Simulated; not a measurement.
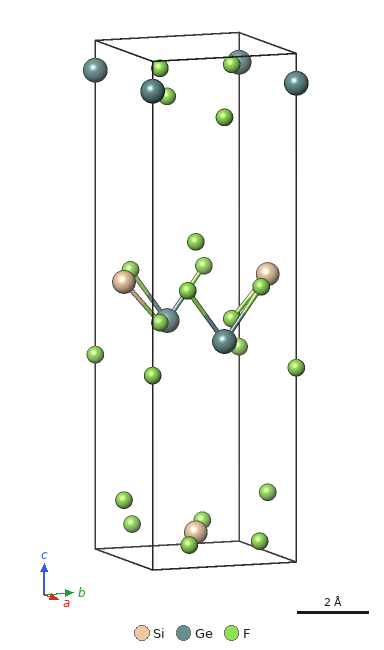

The crystal in a ball-and-stick representation, seen slightly off an axis. The wireframe shows the conventional unit cell. Cell: a = 4.51 Å, b = 4.39 Å, c = 14.63 Å, α = 90.00°, β = 90.00°, γ = 90.00°.

Provenance: a structure type filled with these elements by a generator (whether the compound takes this form wasn't checked). Earlier steps of the study, as a rule a relaxation of our own, may have changed the cell and positions, so they can lie some per cent off the listed ones. An electronic-structure calculation with the program was run on it.

**What is this?**

Formula: SiGeF$_{6}$. The atoms follow space group Amm2 (No. 38); the Bravais lattice is base-centred orthorhombic. Cell content 2 Si, 2 Ge, 12 F; Z = 2. The numbers of neighbours within bonding distance are Si 2, Ge 2 and F 0 to 1 (mean 0.7).

All computed values are from DFT PBE, scalar-relativistic, plane waves, PAW. Settings: E_cut = 420 eV, k-points about 0.17 Å⁻¹ apart, Gaussian smearing of 0.1 eV, no spin polarisation.

**Metal or not?**

A metal: bands cross the Fermi level.

**What are the atomic charges by Bader's partition?**

Si +2.40 e; Ge +1.77 e; F -0.83 to -0.58 e.

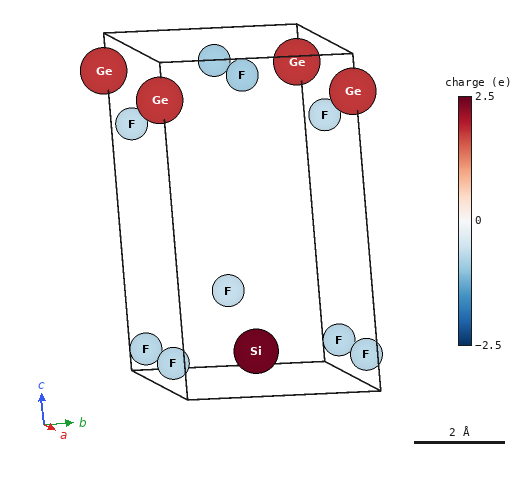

The atoms coloured by those charges. The run's cell of 8 atoms is drawn in a reduced setting, so axes and origin can differ from the first picture.

**Is this the optimised geometry for these settings?**

Yes. All forces vanish to within 0.01 eV/Å. The pressure is 0.0 GPa, close to zero.

Timing: the PBE single point behind this (8 atoms in its input) took 2.9 min of wall time on one thread of Intel Xeon 6975P-C (Granite Rapids), with a peak memory of 1.4 GiB. Launch command: `dft run input.yaml --threads 1 --pin off --max-ram 2560MiB --backend cpu --events-out ev --progress --plain --runs-dir out`. The host was shared, and the program was a development build.
